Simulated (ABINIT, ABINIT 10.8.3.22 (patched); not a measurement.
**How slowly RPA converges: BP (P6_3mc)**

Wanted: RPA correlation energy of BP (P6_3mc), with cost.

Program: ABINIT 10.8.3.22 (patched build). Level of theory: LDA and many-body steps on it, plane waves. Results are calculated unless marked as measured.

**1. Set-up**

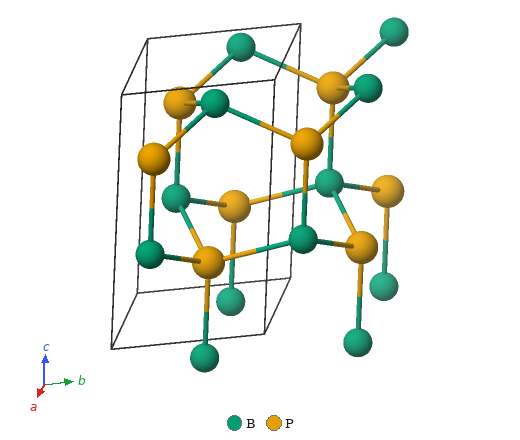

The cell as given, slightly off an axis (boron teal, phosphorus orange). 2×2×1 cells are drawn. Some periodic images of atoms are drawn too.

The cell and positions are those that the Materials Project relaxed with its own functionals (PBE, PBE+U or r2SCAN), kept fixed. This is not the form that BP usually takes at ambient conditions.

**2. Empty states on the mesh, 3×3×2 mesh, 222 bands**

This step: ABINIT 10.8.3.22 (patched build); DFT, LDA, plane waves, norm-conserving pseudopotentials.

The sums over transitions need many empty states on a uniform mesh; this step solves for them.

Contents of run.abi:

```
acell 3*1.0 Angstrom
rprim 
  3.188315636131 0.000000000018 0.000000000000
  -1.594157818081 2.761162336164 0.000000000000
  0.000000000000 0.000000000000 5.290073530000
ntypat 2
znucl 5 15
natom 4
typat 1 1 2 2
xred 
  0.666666666667 0.333333333333 0.500407340000
  0.333333333333 0.666666666667 0.000407340000
  0.666666666667 0.333333333333 0.874592660000
  0.333333333333 0.666666666667 0.374592660000
pp_dirpath "pseudos"
pseudos "B.upf, P.upf"
ecut 34
ngkpt 3 3 2
nshiftk 1
shiftk 0 0 0
kptopt 1
chksymbreak 0
iscf -2
irdden 1
istwfk *1
nband 222
nbdbuf 20
tolwfr 1e-09
nstep 60
prtvol 0
indata_prefix "in"
outdata_prefix "out"
tmpdata_prefix "tmp"
```

Run with:

```console
$ abinit run.abi > log
```

Numbers of over 12 decimals in the logs are rounded to 6 here.

Output:

```text
.Version 10.8.3.22 of ABINIT. v10.8.2 released Aug 2026.

 Symmetries : space group P6_3 m c (#186); Bravais hP (primitive hexag.)
[... echo of the input left out ...]
== DATASET  1 ==================================================================
-   mpi_nproc: 1, omp_nthreads: -1 (-1 if OMP is not activated)

--- !DatasetInfo
iteration_state: {dtset: 1, }
dimensions: {natom: 4, nkpt: 6, mband: 222, nsppol: 1, nspinor: 1, nspden: 1, mpw: 2994, }
cutoff_energies: {ecut:  34.0, pawecutdg:  -1.0, }
electrons: {nelect:   1.60000000E+01, charge:   0.00000000E+00, occopt:   1.00000000E+00, tsmear:   1.00000000E-02, }

 Real(R)+Recip(G) space primitive vectors, cartesian coordinates (Bohr,Bohr^-1):
 R(1)=  6.0250434  0.0000000  0.0000000  G(1)=  0.1659739  0.0958251  0.0000000
 R(2)= -3.0125217  5.2178406  0.0000000  G(2)=  0.0000000  0.1916502  0.0000000
 R(3)=  0.0000000  0.0000000  9.9967902  G(3)=  0.0000000  0.0000000  0.1000321
 Unit cell volume ucvol=  3.1427625E+02 bohr^3
 Angles (23,13,12)=  9.00000000E+01  9.00000000E+01  1.20000000E+02 degrees

 getcut: wavevector=  0.0000  0.0000  0.0000  ngfft=  32  32  54
         ecut(hartree)=     34.000   => boxcut(ratio)=   2.02342

--- Pseudopotential description ------------------------------------------------
- B Generated using ONCVPSP code by D. R. Hamann
-  5.00000   3.00000  180309                  znucl, zion, pspdat
12 -1012 1 -1 1498                            pspcod,pspxc,lmax,lloc,mmax
     nproj     2     2     0
  pspatm : epsatm=    3.19369156
         --- l  ekb(1:nproj) -->
             0    8.437831    1.245441
             1   -3.670611   -0.766497
 pspatm: atomic psp has been read  and splines computed

- P Generated using ONCVPSP code by D. R. Hamann
- 15.00000   5.00000  180309                  znucl, zion, pspdat
12 -1012 2 -1 1298                            pspcod,pspxc,lmax,lloc,mmax
     nproj     2     2     2
  pspatm : epsatm=    7.03163270
         --- l  ekb(1:nproj) -->
             0    6.795192    1.078292
[...]
pspatm: atomic psp has been read  and splines computed

--------------------------------------------------------------------------------

================================================================================
 prteigrs : about to open file out_EIG
 Non-SCF case, kpt    1 (  0.00000  0.00000  0.00000), residuals and eigenvalues=
  3.36E-10  8.13E-10  4.91E-10  1.89E-10  7.33E-10  1.88E-10  1.55E-10  2.68E-10
  2.38E-10  8.02E-10  1.94E-10  2.67E-10  1.63E-10  3.27E-10  4.38E-10  1.73E-10
  3.18E-10  3.20E-10  2.23E-10  2.95E-10  1.43E-10  2.86E-10  4.45E-10  1.79E-10
[...]
9.83E-07  7.37E-06  5.63E-06  1.66E-05  4.38E-04  8.10E-05
 -2.9922E-01 -1.8008E-01 -6.4217E-02  2.0195E-01  2.0195E-01  2.6336E-01
  2.7940E-01  2.7940E-01  3.7971E-01  3.7971E-01  3.9606E-01  3.9734E-01
[...]
5.4467E+00  5.4467E+00  5.4749E+00  5.4920E+00  5.4923E+00  5.4974E+00
 prteigrs : prtvol=0 or 1, do not print more k-points.

--- !ResultsGS
iteration_state: {dtset: 1, }
comment   : Summary of ground state results
lattice_vectors:
- [  6.0250434,   0.0000000,   0.0000000, ]
- [ -3.0125217,   5.2178406,   0.0000000, ]
- [  0.0000000,   0.0000000,   9.9967902, ]
lattice_lengths: [   6.02504,    6.02504,    9.99679, ]
lattice_angles: [ 90.000,  90.000, 120.000, ] # degrees, (23, 13, 12)
lattice_volume:   3.1427625E+02
convergence: {deltae:  0.000E+00, res2:  0.000E+00, residm:  9.973E-10, diffor:  0.000E+00, }
etotal    :  -1.98888109E+01
entropy   :   0.00000000E+00
fermie    :   2.79400463E-01
cartesian_stress_tensor: null
pressure_GPa: null
xred      :
- [  6.6667E-01,   3.3333E-01,   5.0041E-01,  B]
- [  3.3333E-01,   6.6667E-01,   4.0734E-04,  B]
- [  6.6667E-01,   3.3333E-01,   8.7459E-01,  P]
- [  3.3333E-01,   6.6667E-01,   3.7459E-01,  P]
cartesian_forces: null
force_length_stats: {min: null, max: null, mean: null, }

 Integrated electronic density in atomic spheres:
 ------------------------------------------------
 Atom  Sphere_radius  Integrated_density
[...]
================================================================================

 ----iterations are completed or convergence reached----

 Mean square residual over all n,k,spin=   41.379E-11; max=  99.729E-11
 reduced coordinates (array xred) for    4 atoms
[...]
0.666666666667      0.333333333333      0.874592660000
       0.333333333333      0.666666666667      0.374592660000

 cartesian coordinates (angstrom) at end:
    1      1.594158     0.920387     2.647192
    2     -1.033e-11     1.840775     0.00215486
    3      1.594158     0.920387     4.626659
    4     -1.033e-11     1.840775     1.981623
 length scales=  1.889726125908  1.889726125908  1.889726125908 bohr
              =  1.000000000000  1.000000000000  1.000000000000 angstroms
 prteigrs : about to open file out_EIG
 Eigenvalues (hartree) for nkpt=   6  k points:
 kpt#   1, nband=222, wtk=  0.05556, kpt=  0.0000  0.0000  0.0000 (reduced coord)
[...]
5.19826    5.25430    5.25430    5.27025    5.29402    5.29799    5.29799    5.36328
   5.36328    5.39509    5.39509    5.40045    5.41009    5.42570    5.42571    5.42608
   5.44674    5.44674    5.47494    5.49202    5.49231    5.49743
 prteigrs : prtvol=0 or 1, do not print more k-points.

== END DATASET(S) ==============================================================
================================================================================

 -outvars: echo values of variables after computation  --------
            nband         222
             nkpt           6
          spgroup         186
 [... the other variables as echoed above ...]

 Calculation completed.
```

It took 2.5 min on 1 MPI rank of Arm Neoverse V1, shared host; peak memory 0.13 GiB.

Numbers from this step:

* gap: 0.9249 eV
* k of the valence top: 0, 0, 0
* k of the conduction bottom: 0.3333, 0.3333, 0
* least direct gap: 2.730 eV
* k points computed: 6
* lowest point of the top converged band, above the valence top: 132.7249 eV

On this mesh the gap is 0.925 eV.

The density comes from a self-consistent run that is not shown.

**3. RPA energy: 3×3×2 mesh, 39 bands, screening to 54.4 eV**

The RPA dielectric matrix is built and inverted for each q.

This step: RPA screening on LDA, plane waves, norm-conserving pseudopotentials.

Edit run.abi of step 2 so:

```diff
@@ -22,10 +22,15 @@
 chksymbreak 0
-iscf -2
-irdden 1
 istwfk *1
-nband 222
-nbdbuf 20
-tolwfr 1e-09
-nstep 60
-prtvol 0
+occopt 1
+irdwfk 1
+optdriver 3
+nband 39
+ecuteps 2
+inclvkb 2
+awtr 1
+symchi 1
+gwcalctyp 1
+nfreqre 0
+nfreqim 8
+gwrpacorr 1
 indata_prefix "in"
```

Run with:

```console
$ abinit run.abi > log
```

Output:

```text
.Version 10.8.3.22 of ABINIT. v10.8.2 released Aug 2026.

 Symmetries : space group P6_3 m c (#186); Bravais hP (primitive hexag.)
[... echo of the input left out ...]
== DATASET  1 ==================================================================
-   mpi_nproc: 1, omp_nthreads: -1 (-1 if OMP is not activated)

--- !DatasetInfo
iteration_state: {dtset: 1, }
dimensions: {natom: 4, nkpt: 6, mband: 39, nsppol: 1, nspinor: 1, nspden: 1, mpw: 2994, }
cutoff_energies: {ecut:  34.0, pawecutdg:  -1.0, }
electrons: {nelect:   1.60000000E+01, charge:   0.00000000E+00, occopt:   1.00000000E+00, tsmear:   1.00000000E-02, }

 SCREENING: Calculation of the susceptibility and dielectric matrices

 Based on a program developped by R.W. Godby, V. Olevano, G. Onida, and L. Reining.
 Incorporated in ABINIT by V. Olevano, G.-M. Rignanese, and M. Torrent.
.Using double precision arithmetic ; gwpc =  8

[... cell and pseudopotentials left out ...]
--------------------------------------------------------------------------------

 ==== K-mesh for the wavefunctions ====
 Number of points in the irreducible wedge :     6
[... list of points left out ...]
 Together with 12 symmetry operations and time-reversal symmetry
 yields    18 points in the full Brillouin Zone.

 ==== Q-mesh for the screening function ====
 Number of points in the irreducible wedge :     6
[... list of points left out ...]
 Together with 12 symmetry operations and time-reversal symmetry
 yields    18 points in the full Brillouin Zone.

 setmesh: FFT mesh size selected  =    18x   18x   36
          total number of points  =        11664

 vcoul_init : cutoff-mode = AUXILIARY_FUNCTION
 q-points for optical limit:   1
     1)      0.000010    0.000020    0.000030

- screening: taking advantage of time-reversal symmetry
- Maximum band index for partially occupied states nbvw = 8
- Remaining bands to be divided among processors   nbcw = 31
- Number of bands treated by each node ~31

 Number of electrons calculated from density =   16.0000; Expected =   16.0000
 average of density, n =  0.050911
 r_s =    1.6738
 omega_plasma =   21.7651 [eV]

 calculating chi0 at frequencies [eV] :
  1    0.000000E+00    0.000000E+00
  2    0.000000E+00    1.343289E+03
  3    0.000000E+00    2.404413E+02
[...]
8    0.000000E+00    3.079585E+00
  9    0.000000E+00    5.512287E-01

--------------------------------------------------------------------------------
  q-point number  1        q = ( 0.000000, 0.000000, 0.000000) [r.l.u.]
--------------------------------------------------------------------------------
[... chi0 elements left out ...]
  [... further frequencies ...]

 For q-point:  0.000010 0.000020 0.000030
  dielectric constant =  13.5589
  dielectric constant without local fields =  14.2781

  Average fulfillment of the sum rule on Im[epsilon] for q-point    1 :     61.33  [%]
[... wings left out ...]
  q-point number  2        q = ( 0.333333, 0.000000, 0.000000) [r.l.u.]
--------------------------------------------------------------------------------
[... chi0 elements left out ...]
  [... further frequencies ...]

  Average fulfillment of the sum rule on Im[epsilon] for q-point    2 :     71.50  [%]

 [... 4 further q-points ...]
```

Run time: 6.1 s. Hardware: 1 MPI rank; peak memory 0.11 GiB.

Numbers from this step:

```yaml
eps_infinity_with_local_fields_on_this_mesh_along_the_program_s_q_direction: 13.56
the_same_without_local_fields: 14.28
plasma_frequency: 21.77 eV
plane_waves_in_the_screening_matrix: 37
rpa_correlation_energy: -14.81 eV
```

Local fields lower ε∞ by 5 %. On a Γ-centred mesh this coarse the value itself is usually too large, while a short band sum pulls it down.

**4. RPA energy: 3×3×2 mesh, 76 bands, screening to 89.8 eV**

Edit run.abi of step 3 so:

```diff
@@ -26,4 +26,4 @@
 optdriver 3
-nband 39
-ecuteps 2
+nband 76
+ecuteps 3.3
 inclvkb 2
```

Run with:

```console
$ abinit run.abi > log
```

Output:

```text
.Version 10.8.3.22 of ABINIT. v10.8.2 released Aug 2026.

 Symmetries : space group P6_3 m c (#186); Bravais hP (primitive hexag.)
[... echo of the input left out ...]
== DATASET  1 ==================================================================
-   mpi_nproc: 1, omp_nthreads: -1 (-1 if OMP is not activated)

--- !DatasetInfo
iteration_state: {dtset: 1, }
dimensions: {natom: 4, nkpt: 6, mband: 76, nsppol: 1, nspinor: 1, nspden: 1, mpw: 2994, }
cutoff_energies: {ecut:  34.0, pawecutdg:  -1.0, }
electrons: {nelect:   1.60000000E+01, charge:   0.00000000E+00, occopt:   1.00000000E+00, tsmear:   1.00000000E-02, }

 SCREENING: Calculation of the susceptibility and dielectric matrices

 Based on a program developped by R.W. Godby, V. Olevano, G. Onida, and L. Reining.
 Incorporated in ABINIT by V. Olevano, G.-M. Rignanese, and M. Torrent.
.Using double precision arithmetic ; gwpc =  8

[... cell and pseudopotentials left out ...]
--------------------------------------------------------------------------------

 ==== K-mesh for the wavefunctions ====
 Number of points in the irreducible wedge :     6
[...]
- Number of bands treated by each node ~68

 Number of electrons calculated from density =   16.0000; Expected =   16.0000
 average of density, n =  0.050911
 r_s =    1.6738
 omega_plasma =   21.7651 [eV]

 calculating chi0 at frequencies [eV] :
  1    0.000000E+00    0.000000E+00
  2    0.000000E+00    1.343289E+03
  3    0.000000E+00    2.404413E+02
[...]
8    0.000000E+00    3.079585E+00
  9    0.000000E+00    5.512287E-01

--------------------------------------------------------------------------------
  q-point number  1        q = ( 0.000000, 0.000000, 0.000000) [r.l.u.]
--------------------------------------------------------------------------------
[... chi0 elements left out ...]
  [... further frequencies ...]

 For q-point:  0.000010 0.000020 0.000030
  dielectric constant =  13.0068
  dielectric constant without local fields =  14.2863

  Average fulfillment of the sum rule on Im[epsilon] for q-point    1 :     78.69  [%]
[... wings left out ...]
  q-point number  2        q = ( 0.333333, 0.000000, 0.000000) [r.l.u.]
--------------------------------------------------------------------------------
[... chi0 elements left out ...]
  [... further frequencies ...]

  Average fulfillment of the sum rule on Im[epsilon] for q-point    2 :     82.93  [%]

 [... 4 further q-points ...]
```

Run time: 14 s. Hardware: 1 MPI rank; peak memory 0.16 GiB.

Numbers from this step:

| Property | Result |
| --- | --- |
| ε∞ with local fields, on this mesh, along the program's q direction | 13.01 |
| the same without local fields | 14.29 |
| plasma frequency | 21.77 eV |
| plane waves in the screening matrix | 99 |
| RPA correlation energy | -20.33 eV |

**5. RPA energy: 3×3×2 mesh, 134 bands, screening to 136.1 eV**

Edit run.abi of step 4 so:

```diff
@@ -26,4 +26,4 @@
 optdriver 3
-nband 76
-ecuteps 3.3
+nband 134
+ecuteps 5
 inclvkb 2
```

Run with:

```console
$ abinit run.abi > log
```

Output:

```text
.Version 10.8.3.22 of ABINIT. v10.8.2 released Aug 2026.

 Symmetries : space group P6_3 m c (#186); Bravais hP (primitive hexag.)
[... echo of the input left out ...]
== DATASET  1 ==================================================================
-   mpi_nproc: 1, omp_nthreads: -1 (-1 if OMP is not activated)

--- !DatasetInfo
iteration_state: {dtset: 1, }
dimensions: {natom: 4, nkpt: 6, mband: 134, nsppol: 1, nspinor: 1, nspden: 1, mpw: 2994, }
cutoff_energies: {ecut:  34.0, pawecutdg:  -1.0, }
[...]
[... chi0 elements left out ...]
  [... further frequencies ...]

 For q-point:  0.000010 0.000020 0.000030
  dielectric constant =  12.9590
  dielectric constant without local fields =  14.2878

  Average fulfillment of the sum rule on Im[epsilon] for q-point    1 :     88.41  [%]
[... wings left out ...]
  q-point number  2        q = ( 0.333333, 0.000000, 0.000000) [r.l.u.]
--------------------------------------------------------------------------------
[... chi0 elements left out ...]
  [... further frequencies ...]

  Average fulfillment of the sum rule on Im[epsilon] for q-point    2 :     90.38  [%]

 [... 4 further q-points ...]
```

The job ended after 35 s (1 MPI rank; peak memory 0.29 GiB).

This step gave:

```
ε∞ with local fields, on this mesh, along the program's q direction : 12.96
the same without local fields                                       : 14.29
plasma frequency                                                    : 21.77 eV
plane waves in the screening matrix                                 : 149
RPA correlation energy                                              : -22.82 eV
```

**6. RPA energy: 3×3×2 mesh, 202 bands, screening to 179.6 eV**

Edit run.abi of step 5 so:

```diff
@@ -26,4 +26,4 @@
 optdriver 3
-nband 134
-ecuteps 5
+nband 202
+ecuteps 6.6
 inclvkb 2
```

Run with:

```console
$ abinit run.abi > log
```

Output:

```text
.Version 10.8.3.22 of ABINIT. v10.8.2 released Aug 2026.

 Symmetries : space group P6_3 m c (#186); Bravais hP (primitive hexag.)
[... echo of the input left out ...]
== DATASET  1 ==================================================================
-   mpi_nproc: 1, omp_nthreads: -1 (-1 if OMP is not activated)

--- !DatasetInfo
iteration_state: {dtset: 1, }
dimensions: {natom: 4, nkpt: 6, mband: 202, nsppol: 1, nspinor: 1, nspden: 1, mpw: 2994, }
cutoff_energies: {ecut:  34.0, pawecutdg:  -1.0, }
[...]
[... chi0 elements left out ...]
  [... further frequencies ...]

 For q-point:  0.000010 0.000020 0.000030
  dielectric constant =  12.9466
  dielectric constant without local fields =  14.2882

  Average fulfillment of the sum rule on Im[epsilon] for q-point    1 :     92.34  [%]
[... wings left out ...]
  q-point number  2        q = ( 0.333333, 0.000000, 0.000000) [r.l.u.]
--------------------------------------------------------------------------------
[... chi0 elements left out ...]
  [... further frequencies ...]

  Average fulfillment of the sum rule on Im[epsilon] for q-point    2 :     93.27  [%]

 [... 4 further q-points ...]
```

Elapsed: 91 s, on 1 MPI rank; peak memory 0.42 GiB.

This step gave:

| Property | Result |
| --- | --- |
| ε∞ with local fields, on this mesh, along the program's q direction | 12.95 |
| the same without local fields | 14.29 |
| plasma frequency | 21.77 eV |
| plane waves in the screening matrix | 251 |
| RPA correlation energy | -24.16 eV |

**7. RPA energy: 3×3×2 mesh, 76 bands, screening to 136.1 eV, 4 frequencies**

Edit run.abi of step 6 so:

```diff
@@ -26,4 +26,4 @@
 optdriver 3
-nband 202
-ecuteps 6.6
+nband 76
+ecuteps 5
 inclvkb 2
@@ -33,3 +33,3 @@
 nfreqre 0
-nfreqim 8
+nfreqim 4
 gwrpacorr 1
```

Run with:

```console
$ abinit run.abi > log
```

Output:

```text
.Version 10.8.3.22 of ABINIT. v10.8.2 released Aug 2026.

 Symmetries : space group P6_3 m c (#186); Bravais hP (primitive hexag.)
[... echo of the input left out ...]
== DATASET  1 ==================================================================
-   mpi_nproc: 1, omp_nthreads: -1 (-1 if OMP is not activated)

--- !DatasetInfo
iteration_state: {dtset: 1, }
dimensions: {natom: 4, nkpt: 6, mband: 76, nsppol: 1, nspinor: 1, nspden: 1, mpw: 2994, }
cutoff_energies: {ecut:  34.0, pawecutdg:  -1.0, }
[...]
[... chi0 elements left out ...]
  [... further frequencies ...]

 For q-point:  0.000010 0.000020 0.000030
  dielectric constant =  12.9413
  dielectric constant without local fields =  14.2863

  Average fulfillment of the sum rule on Im[epsilon] for q-point    1 :     77.69  [%]
[... wings left out ...]
  q-point number  2        q = ( 0.333333, 0.000000, 0.000000) [r.l.u.]
--------------------------------------------------------------------------------
[... chi0 elements left out ...]
  [... further frequencies ...]

  Average fulfillment of the sum rule on Im[epsilon] for q-point    2 :     82.14  [%]

 [... 4 further q-points ...]
```

Run time: 17 s. Hardware: 1 MPI rank; peak memory 0.2 GiB.

This step gave:

```yaml
eps_infinity_with_local_fields_on_this_mesh_along_the_program_s_q_direction: 12.94
the_same_without_local_fields: 14.29
plasma_frequency: 21.77 eV
plane_waves_in_the_screening_matrix: 149
rpa_correlation_energy: -20.83 eV
```

**8. The rungs together**

Times are wall times on 1 MPI rank of Arm Neoverse V1, shared host, good to a factor of about two.

| bands | cutoff (eV) | plane waves | frequencies | E_c (eV/atom) | time |
| --- | --- | --- | --- | --- | --- |
| 39 | 54.4 | 37 | 8 | -3.703 | 6.1 s |
| 76 | 89.8 | 99 | 8 | -5.082 | 14 s |
| 134 | 136.1 | 149 | 8 | -5.706 | 35 s |
| 202 | 179.6 | 251 | 8 | -6.039 | 91 s |
| 76 | 136.1 | 149 | 4 | -5.208 | 17 s |

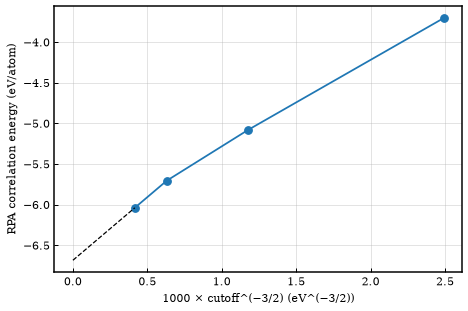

Correlation energy against the cutoff to the power −3/2; dashed, the line to the limit.

**9. Results**

```yaml
3x3x2_mesh_39_bands_screening_to_54p4_ev: -3.703 eV/atom
3x3x2_mesh_76_bands_screening_to_89p8_ev: -5.082 eV/atom
3x3x2_mesh_134_bands_screening_to_136p1_ev: -5.706 eV/atom
3x3x2_mesh_202_bands_screening_to_179p6_ev: -6.039 eV/atom
limit_by_the_two_highest_rungs: -6.68 eV/atom
```

What this shows: Rows off the diagonal of bands and cutoff are checks and stay out of the ladder. The energy is still falling: −0.333 eV/atom over the last rung. A line in cutoff^(−3/2) puts the limit near -6.68 eV/atom, 11 % beyond the top rung; the pair below gives -6.43, so the estimate is rough. The value holds the valence electrons of these pseudopotentials alone, on one mesh; differences between structures converge far faster than the total.

[Paths, hosts, dates, memory and timing lines, banners, echoed tables and standing remarks are left out of the program output.]

[Logs are printed without paths, hosts, clocks, repeated set-up lines and the standing remarks that a program may print on its own settings, such as how far it seeks lower states.]

[Runs of the session that timed out or met a known fault of the program may be left out.]

[Hosts, paths, dates, database ids (printed as entryN), source tags and the programs' standing remarks are cut or masked in the printed files.]

[G0W0 gaps are taken among the corrected bands and points alone; a level outside them can change the order at an edge.]

[Where the unnamed code stands beside ABINIT at settings called matched, ABINIT's density can come from a denser mesh and the files from another edition; pairs whose starting gaps differed by over 0.03 eV were left out, so agreement reads better than it is.]
